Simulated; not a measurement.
# Collinear magnetic orders of MnI2

A self-consistent run ends on one state, which hangs on the start. Several orders of MnI2 are therefore started and their energies compared.

Method: PBEsol with U = 4 eV on Mn d; plane-wave spin-polarised DFT, collinear, PAW, self-consistent single point; PAW set soft_1.

The database entry behind the starting cell has ideal inner coordinates that were not refined, so it need not match the best structure at ambient conditions.

## Step 1: Starting point

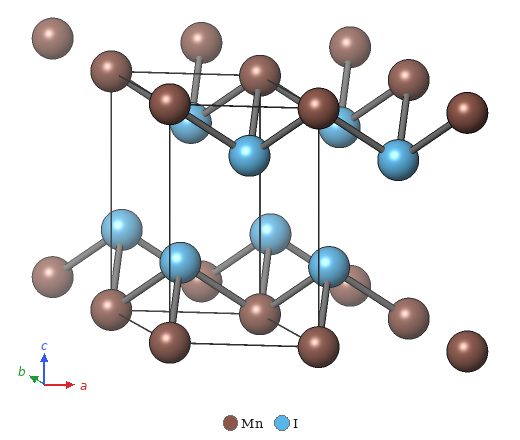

The starting structure, seen from a free direction (manganese brown, iodine blue). 2×2×1 cells are drawn. Bonds to atoms that aren't drawn are left out. Some periodic images of atoms are drawn too.

## Step 2: Start 1: ferro +

The first start has every moment pointing the same way.

input.yaml reads:

```yaml
crystal:
  lattice:
    - [4.16, 0.0, 0.0]
    - [-2.08, 3.6026656797, 0.0]
    - [0.0, 0.0, 6.82]
  atoms:
    - { symbol: Mn, position: [0.0, 0.0, 0.0], spin: 4.5 }
    - { symbol: I, position: [0.3333333333, 0.6666666667, 0.25] }
    - { symbol: I, position: [0.6666666667, 0.3333333333, 0.75] }
magnetization:
  spin_polarized: true
kpoints:
  mp_grid: { grid: [8, 8, 4] }
hamiltonian:
  xc: pbesol
  hubbard:
    sites: [{ species: Mn, l: d, u_eff: 4.0 }]
    projectors: ortho-atomic
  pseudopotentials: { kind: paw, paw: { folder: soft_1 }, xc_functional: pbe }
scf:
  occupations: { method: fermi_dirac, width: 0.05 }
checkpoint:
  write: ground.run
  compress: false
  write_wavefunctions: false
  write_every: 100000
```

Launch:

```
dft run input.yaml --threads 4 --pin off --max-ram 8192MiB --backend cpu --events-out ev --progress --plain --runs-dir out
```

Numbers of over 12 decimals in the logs are rounded to 6 here.

The log of the run:

```text
Engine: dft, aarch64-unknown-linux-gnu
Pseudopotentials: kind: paw
Pseudopotential: Mn, paw, valence charge 15, recommended cutoff 420 eV (normal), soft_1/Mn.paw
Pseudopotential: I, paw, valence charge 17, recommended cutoff 420 eV (normal), soft_1/I.paw
Functional definition: PBEsol
  exchange = pbesol_x
  correlation = pbesol_c
Crystal: 3 atoms, lattice volume = 102.212 Å³
Basis set: ecut = 420 eV, 1973 PW (Γ)
Bands: 33, of which v1, the nominal top of the filled ones, is band 25 counted from 1 (24 counted from 0)
Symmetry: 12 space group operations
Space group: P-3m1 (ITA 164), of the structure as read, at distance tolerance 4.7e-5 Å
Magnetic group: BNS 164.85 (UNI 1315), of the structure as read, at distance tolerance 4.7e-5 Å
k-points: 35 of 256
Non-local potential: Mn, projectors of the file, l = 0: 3, l = 1: 2, l = 2: 3, l = 3: 1
Non-local potential: I, projectors of the file, l = 0: 2, l = 1: 2, l = 2: 2, l = 3: 1
PAW form: soft (Blöchl's): semilocal exchange-correlation on the pseudo side does not see the compensation charge
PAW frozen core: Mn, regenerated for the run's functional, and the local potential with it (the file was generated under x = pbe(κ = 0.804, μ = 0.219515), c = pbe(β = 0.066725))
PAW frozen core: I, regenerated for the run's functional, and the local potential with it (the file was generated under x = pbe(κ = 0.804, μ = 0.219515), c = pbe(β = 0.066725))
PAW one-centre angular grid: Mn, 590 points (default); XC on 64 Gauss nodes
PAW one-centre angular grid: I, 590 points (default); XC on 64 Gauss nodes
Initial density: superposition of atomic densities (chi_scale 0.1, normalization cell, long waves kept (reshape's long-wave potential 0.12 eV rms))
Starting moments: Σ|m| = 4.5 μB on 1 of 3 sites
Initial wavefunctions: pseudopotential atomic-orbital guess
Functional: x = pbesol(κ = 0.804, μ = 0.123457), c = pbesol(β = 0.046)
SCF iter   1: F=—  HF=-18735.877181 eV  |F-HF|=—  |Δ(HF+E_count)|=         —  Δρ=1.10e-1 (↑4.19e-2 ↓1.10e-1)  dr2=3.80e1  dr2_m=1.20e0  M=3.679 μB ∫|m|=3.679 μB  β_m=0.30  ethr=3.10e-3  ⟨swp⟩=8.6  Hψ=11200  notcnv=0  defer=6
preconditioner: auto → Kerker (q_TF=auto, 2.414 Å⁻¹)  [metal: Δε(μ)=0.011 eV  Ē_g=9.591 eV  σ=0.050 eV  W_gap=0.05  n_scr=22 (ndim 8)  ℏωp=16.8 eV  f_vac=0.076  D(μ)=8.29/eV (n_scr^D=98)]
spin=Collinear: Kerker preconditioning applied to the charge; magnetization (m = ρ↑ − ρ↓) channel mixes plain (no charge-response kernel on spin).
SCF iter   2: F=—  HF=-18733.783483 eV  |F-HF|=—  |Δ(HF+E_count)|=    2.09e0  Δρ=2.66e-2 (↑1.92e-2 ↓2.66e-2)  dr2=1.26e0  dr2_m=3.04e-1  M=5.000 μB ∫|m|=5.000 μB  β_m=1.00  ethr=3.10e-3  ⟨swp⟩=3.9  Hψ=5595  notcnv=0  defer=99
preconditioner: auto → Resta (q_TF=auto, 2.414 Å⁻¹)  ε∞=4.0  [insulator: Δε(μ)=1.572 eV  Ē_g=9.650 eV  σ=0.050 eV  W_gap=1.00  n_scr=22 (ndim 8)  ℏωp=16.8 eV  f_vac=0.062  D(μ)=0.00/eV (n_scr^D=0)  ε∞_Penn≈4.0]
spin=Collinear: Resta preconditioning applied to the charge; magnetization (m = ρ↑ − ρ↓) channel mixes plain (no charge-response kernel on spin).
SCF iter   3: F=—  HF=-18733.631160 eV  |F-HF|=—  |Δ(HF+E_count)|=   1.52e-1  Δρ=9.14e-3 (↑7.89e-3 ↓9.14e-3)  dr2=4.08e-1  dr2_m=9.86e-3  M=5.000 μB ∫|m|=5.000 μB  β_m=1.00  ethr=2.57e-3  ⟨swp⟩=2.1  Hψ=4327  notcnv=0  defer=154
SCF iter   4: F=—  HF=-18733.672932 eV  |F-HF|=—  |Δ(HF+E_count)|=   4.18e-2  Δρ=5.04e-3 (↑5.04e-3 ↓2.67e-3)  dr2=3.34e-2  dr2_m=8.05e-3  M=5.000 μB ∫|m|=5.000 μB  β_m=0.30  ethr=8.33e-4  ⟨swp⟩=3.1  Hψ=5134  notcnv=0  defer=167
Mixer restart at iter 4: flushing history
spin-set hold released at iteration 4 (site moments contracting): the magnetisation degrees of freedom join the quasi-Newton model from the next iteration; the mixer history was flushed
SCF iter   5: F=—  HF=-18733.757193 eV  |F-HF|=—  |Δ(HF+E_count)|=   8.43e-2  Δρ=2.79e-3 (↑2.73e-3 ↓2.79e-3)  dr2=1.39e-2  dr2_m=4.11e-3  M=5.000 μB ∫|m|=5.000 μB  β_m=0.63  ethr=6.82e-5  ⟨swp⟩=2.1  Hψ=3716  notcnv=0  defer=167
SCF iter   6: F=—  HF=-18733.852937 eV  |F-HF|=—  |Δ(HF+E_count)|=   9.57e-2  Δρ=2.28e-3 (↑2.28e-3 ↓6.08e-4)  dr2=4.95e-3  dr2_m=1.07e-3  M=5.000 μB ∫|m|=5.001 μB  β_m=0.59  ethr=2.83e-5  ⟨swp⟩=2.0  Hψ=4289  notcnv=0  defer=167
SCF iter   7: F=—  HF=-18733.851512 eV  |F-HF|=—  |Δ(HF+E_count)|=   1.43e-3  Δρ=4.01e-4 (↑2.37e-4 ↓4.01e-4)  dr2=5.30e-4  dr2_m=3.19e-5  M=5.000 μB ∫|m|=5.001 μB  β_m=0.72  ethr=1.01e-5  ⟨swp⟩=2.0  Hψ=4549  notcnv=0  defer=167
SCF iter   8: F=—  HF=-18733.851756 eV  |F-HF|=—  |Δ(HF+E_count)|=   2.44e-4  Δρ=1.15e-4 (↑1.15e-4 ↓1.03e-4)  dr2=6.51e-5  dr2_m=2.17e-6  M=5.000 μB ∫|m|=5.001 μB  β_m=0.86  ethr=1.08e-6  ⟨swp⟩=2.0  Hψ=2736  notcnv=0  defer=167
SCF iter   9: F=—  HF=-18733.851844 eV  |F-HF|=—  |Δ(HF+E_count)|=   8.79e-5  Δρ=3.57e-5 (↑2.39e-5 ↓3.57e-5)  dr2=8.82e-6  dr2_m=1.52e-7  M=5.000 μB ∫|m|=5.001 μB  β_m=0.92  ethr=1.33e-7  ⟨swp⟩=2.0  Hψ=2992  notcnv=0  defer=167
SCF iter  10: F=—  HF=-18733.851854 eV  |F-HF|=—  |Δ(HF+E_count)|=   9.85e-6  Δρ=1.18e-5 (↑1.18e-5 ↓8.91e-6)  dr2=4.46e-7  dr2_m=3.09e-8  M=5.000 μB ∫|m|=5.001 μB  β_m=0.96  ethr=1.80e-8  ⟨swp⟩=2.0  Hψ=2756  notcnv=0  defer=167
SCF iter  11: F=-18733.851855 eV  HF=-18733.851855 eV  |F-HF|=1.07e-7  |Δ(HF+E_count)|=   1.21e-6  Δρ=4.34e-6 (↑4.34e-6 ↓3.15e-6)  dr2=6.36e-8  dr2_m=5.77e-10  M=5.000 μB ∫|m|=5.001 μB  ethr=2.04e-10  ⟨swp⟩=3.1  Hψ=4885  notcnv=0
SCF 1 converged in 11 iterations: F = -18733.851855 eV  dr2 = 6.36e-8
  greatest PAW one-centre occupation: 1.000 electrons in one spin orbital (limit 2), on the Mn atom at site 0 (counted from 0), in its partial waves of l = 1
SCF converged after 11 iterations
Magnetization: 5.0000 μB (27.0000 up, 22.0000 down)
Absolute magnetization: 5.0011 μB (∫|ρ↑−ρ↓|, with the PAW one-centre terms)
Spin contamination: 0.0137 ħ² per cell (⟨S²⟩ above its minimum at these occupations)
Per-site moments (μB) at R_I (Å): [(4.652973, 1.214990), (0.038578, 1.214990), (0.038578, 1.214990)]
Free energy (F): -18733.851855 eV
Harris-Foulkes:  -18733.851855 eV  (|F-HF|=1.07e-7)
Internal energy: -18733.851855 eV  (E = F + TS)
E sigma→0 (E₀):  -18733.851855 eV
Fermi energy:    7.489302 eV
--- Per-component energies (eV) ---
  E_band       = -1120.965185
  E_kinetic    = 628.283874
  E_local      = -7424.885798  (includes V_loc(G=0)·N_el)
  E_nonlocal   = 704.082306
  E_hartree    = 3175.105154
  E_xc         = -318.430001
  E_vxc        = -355.154653  (∫ρ·V_xc dr)
  E_hubbard    = 0.492576  (on-site DFT+U / exact-exchange correction)
  E_vhub       = -9.520146  (the Hubbard potential's part of the band-sum identity)
  E_paw        = -10710.556547  (= ΣΔE_a)
  E_vpaw       = -1013.982606  (= ΣTr[D̂ρ^β])
  E_aug_tail   = -0.004855  (compensation charges beyond the density's cutoff)
  E_ewald      = -4788.932487
  E_core_change = 0.993922  (= ΣΔE_core)
  E_smearing   = -0.000000  (= −TS)
  E_closure    = -0.000000  (closes the sum)
  Σ components = -18733.851855   (vs F -18733.851855, Δ=0.00e0)
Occupation matrices written to <dir>
```

Wall time 4.6 s (4 threads of Arm Neoverse V1, shared host); peak memory 0.52 GiB; 16 s of CPU time.

Reading the cycles: dr2 is the Hartree energy of the density residual (eV), the measure of convergence; HF is the Harris–Foulkes estimate of the energy, which meets the free energy F at convergence.

Site moment by atom:

```
atom  site moment (μB)
 Mn1              4.65
  I2              0.04
  I3              0.04
```

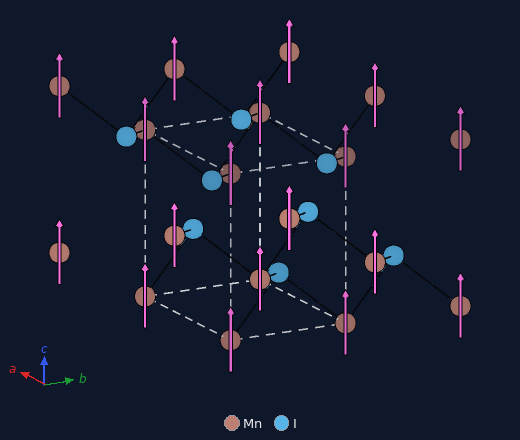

Site moment as arrows, the longest 4.65 μB. Up and down stand for the sign. Arrows give size and sign along the axis of quantisation, drawn up and down the page. Bonds to atoms that aren't drawn are left out. 2×2×1 cells are drawn. Some periodic images of atoms are drawn too.

The run ends ferromagnetic, with moments up to 4.65 μB.

## Step 3: Run 2 (antiferro q=(0,1/2,0) +−)

Wavevectors q are in fractions of the reciprocal vectors of the first cell as typed.

Opposed moments come next; the k mesh has the same density, so that energies compare.

The shells start from the occupation matrices of the lowest run so far, in the hope that the orders share one orbital state.

This order needs a doubled cell of 6 atoms.

input.yaml reads:

```yaml
crystal:
  lattice:
    - [4.16, 0.0, 0.0]
    - [-4.16, 7.2053313594, 0.0]
    - [0.0, 0.0, 6.82]
  atoms:
    - { symbol: Mn, position: [0.0, 0.0, 0.0], spin: 4.5 }
    - { symbol: Mn, position: [0.0, 0.5, 0.0], spin: -4.5 }
    - { symbol: I, position: [0.3333333333, 0.3333333334, 0.25] }
    - { symbol: I, position: [0.3333333333, 0.8333333333, 0.25] }
    - { symbol: I, position: [0.6666666667, 0.1666666666, 0.75] }
    - { symbol: I, position: [0.6666666667, 0.6666666666, 0.75] }
magnetization:
  spin_polarized: true
kpoints:
  mp_grid: { grid: [8, 4, 4] }
hamiltonian:
  xc: pbesol
  hubbard:
    occupation_matrices:
      a0_more:
        matrix:
          - [0.998, 0.0, 0.0, 0.0, 0.0]
          - [0.0, 0.9979, 0.0, 0.0, -0.0001]
          - [0.0, 0.0, 0.9979, -0.0001, 0.0]
          - [0.0, 0.0, -0.0001, 0.9979, 0.0]
          - [0.0, -0.0001, 0.0, 0.0, 0.9979]
      a0_less:
        matrix:
          - [0.0175, 0.0, 0.0, 0.0, 0.0]
          - [0.0, 0.0754, 0.0, 0.0, 0.0406]
          - [0.0, 0.0, 0.0754, 0.0406, 0.0]
          - [0.0, 0.0, 0.0406, 0.0462, 0.0]
          - [0.0, 0.0406, 0.0, 0.0, 0.0462]
    sites:
      - { site: 0, l: d, u_eff: 4.0, starting_ns: [{ spin: up, occupation_matrix: a0_more }, { spin: down, occupation_matrix: a0_less }] }
      - { site: 1, l: d, u_eff: 4.0, starting_ns: [{ spin: up, occupation_matrix: a0_less }, { spin: down, occupation_matrix: a0_more }] }
    projectors: ortho-atomic
  pseudopotentials: { kind: paw, paw: { folder: soft_1 }, xc_functional: pbe }
scf:
  occupations: { method: fermi_dirac, width: 0.05 }
  lower_state_search: "off"
checkpoint:
  write: ground.run
  compress: false
  write_wavefunctions: false
  write_every: 100000
```

The log of the run:

```text
[...]
Crystal: 6 atoms, lattice volume = 204.424 Å³
Basis set: ecut = 420 eV, 3975 PW (Γ)
Bands: 65, of which v1, the nominal top of the filled ones, is band 49 counted from 1 (48 counted from 0)
Symmetry: 4 space group operations
[...]
k-points: 46 of 128
[...]
Starting moments: Σ|m| = 9 μB on 2 of 6 sites
Starting magnetic order: antiferromagnet; a translation exchanges its spin sublattices: spin-degenerate at every k-point
[...]
WARN: the translation (0, 0.5, 0) carries every atom to within crystal.symmetry.tolerance of an atom of its element with the starting moment reversed, but both spin channels are solved: site 2 translated lies 7.07e-11 (fractional; 3.60e-10 Å) from site 3 (counted from 0 in this solve's list of atoms, which can differ from the deck's where the deck declares a space group, asks for a supercell or sets defects), and one [...]
SCF iter   1: F=—  HF=-37472.104780 eV  |F-HF|=—  |Δ(HF+E_count)|=         —  Δρ=7.63e-2 (↑7.63e-2 ↓7.63e-2)  dr2=6.62e1  dr2_m=1.71e0  M=0.000 μB ∫|m|=7.336 μB  β_m=0.30  ethr=3.10e-3  ⟨swp⟩=7.3  Hψ=24526  notcnv=0  defer=174
[...]
SCF iter  12: F=-37467.699401 eV  HF=-37467.699401 eV  |F-HF|=9.15e-9  |Δ(HF+E_count)|=   2.70e-7  Δρ=1.03e-6 (↑9.57e-7 ↓1.03e-6)  dr2=7.97e-9  dr2_m=1.67e-10  M=0.000 μB ∫|m|=9.823 μB  ethr=1.02e-10  ⟨swp⟩=2.8  Hψ=11234  notcnv=0
SCF 1 converged in 12 iterations: F = -37467.699401 eV  dr2 = 7.97e-9
[...]
SCF converged after 12 iterations
Magnetization: 0.0000 μB (49.0000 up, 49.0000 down)
Absolute magnetization: 9.8260 μB (∫|ρ↑−ρ↓|, with the PAW one-centre terms)
[...]
Per-site moments (μB) at R_I (Å): [(4.641542, 1.214990), (-4.641542, 1.214990), (-0.010971, 1.214990), (0.010971, 1.214990), (0.010971, 1.214990), (-0.010971, 1.214990)]
Free energy (F): -37467.699401 eV
[...]
Internal energy: -37467.699401 eV  (E = F + TS)
E sigma→0 (E₀):  -37467.699401 eV
Fermi energy:    7.363961 eV
[...]
--- Specified on-site occupations, and those of the state reported ---
  electrons in the specified blocks: 10.5006 specified, 10.5102 found
  site 1 (l=d) ↑: largest change of an orbital's occupation 0.0020; electrons 0.2607 specified, 0.2634 found; spectral distance 0.0017
  site 0 (l=d) ↓: largest change of an orbital's occupation 0.0020; electrons 0.2607 specified, 0.2634 found; spectral distance 0.0017
[...]
Occupation matrices written to <dir>
```

It took 25 s on 4 threads; peak memory 1.3 GiB; 90 s of CPU time.

Site moment by atom:

```
atom  site moment (μB)
 Mn1              4.64
 Mn2             -4.64
  I3             -0.01
  I4              0.01
  I5              0.01
  I6             -0.01
```

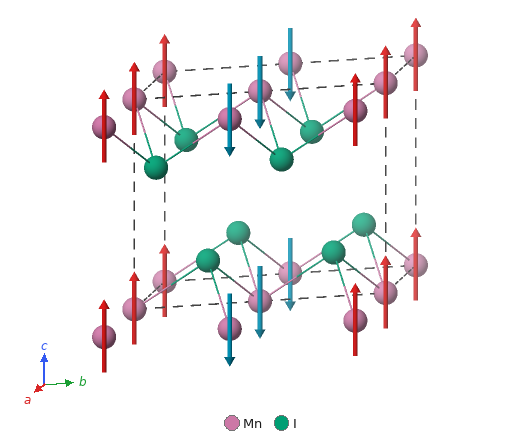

Site moment as arrows, the longest 4.64 μB. Up and down stand for the sign. Arrows give size and sign along the axis of quantisation, drawn up and down the page. The two directions have two colours. Bonds to atoms that aren't drawn are left out. 2×1×1 cells are drawn. Some periodic images of atoms are drawn too.

The run ends antiferromagnetic, with moments up to 4.64 μB, 0.718 meV an atom above the first run in free energy.

## Step 4: Ranking

Lowest of the starts tried; no proof of the ground state. Ranking, by row:

```
             typed order        final state  order kept  energy over the lowest (meV an atom)  energy (meV a magnetic atom)  largest moment (μB)  net moment (μB a cell)  atoms
                 ferro +      ferromagnetic         yes                                     0                             0                4.653                       5      3
antiferro q=(0,1/2,0) +-  antiferromagnetic         yes                                 0.718                         2.155                4.642                       0      6
```

## Step 5: Summary of results

```
lowest state found                : ferromagnetic (typed ferro +)
largest site moment in that state : 4.65 μB
net moment a cell in that state   : 5 μB
next state                        : antiferromagnetic, 2.15 meV a magnetic atom higher
```

What this shows: Of the runs that finished, the ferromagnetic state from the start «ferro +» lies lowest, with moments up to 4.65 μB, 2.2 meV a magnetic atom below the next, an antiferromagnetic state. The moments on Mn change by no more than 1 % between the orders, so they keep their size. A coupling run on the lowest state with moments reads a negative rotation (-0.85 meV a cell at q = (0.00, 0.00, -0.50) of its cell, a point of a coarse mesh), so another order, collinear or not, may lie lower; for orders in the ranking the self-consistent energies outweigh this reading.

Caveats: Only 2 distinct end states were reached, which is no proof of the ground state: further patterns and wavevectors are not in the ranking. The cell is a database entry; whether it is the phase that this substance takes at low temperature was not checked, so the results belong to this structure alone.

[Logs and program files are shortened in this print: banners, set-up blocks, solver, clock and traceback lines can be left out without a mark of their own.]

[Logs are printed without paths, hosts, clocks, repeated set-up lines and the standing remarks that a program may print on its own settings, such as how far it seeks lower states.]

[Hosts, paths, dates, database ids (printed as entryN), source tags and the programs' standing remarks are cut or masked in the printed files.]

[Where a cell is said to come from a database of computed structures, the database is the Materials Project.]
